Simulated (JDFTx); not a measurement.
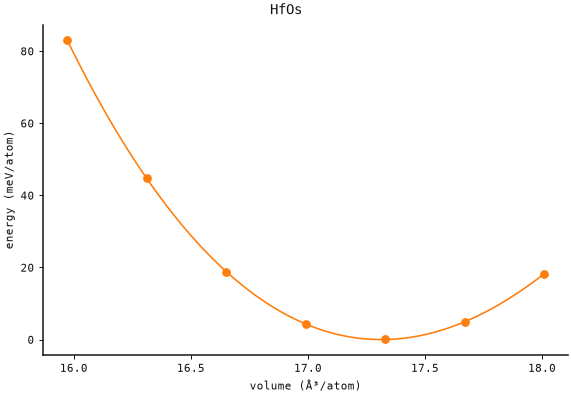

The picture above shows the energy against volume for HfOs, space group Pm-3m (No. 221).

Cell as given: a = 3.239 Å, b = 3.239 Å, c = 3.239 Å, α = 90.00°, β = 90.00°, γ = 90.00°; 2 atoms.

Computed with JDFTx 1.7.0 (patched build): plane-wave DFT, no spin polarisation; energies at scaled volumes of the given cell, shape and fractions fixed, counted from the fit's minimum, third-order Birch-Murnaghan fit. Level: PBE.

k mesh 8×8×8; occupations Fermi–Dirac; smearing width 0.05 eV; potentials PseudoDojo SR PBE 0.5 standard; wave cutoff 1007 eV; density cutoff 8055 eV.

### How stiff is the solid, and where is its volume at rest?

A third-order Birch–Murnaghan fit gives V0 = 17.31 Å³/atom, B0 = 223 GPa and B′ = 4.1.
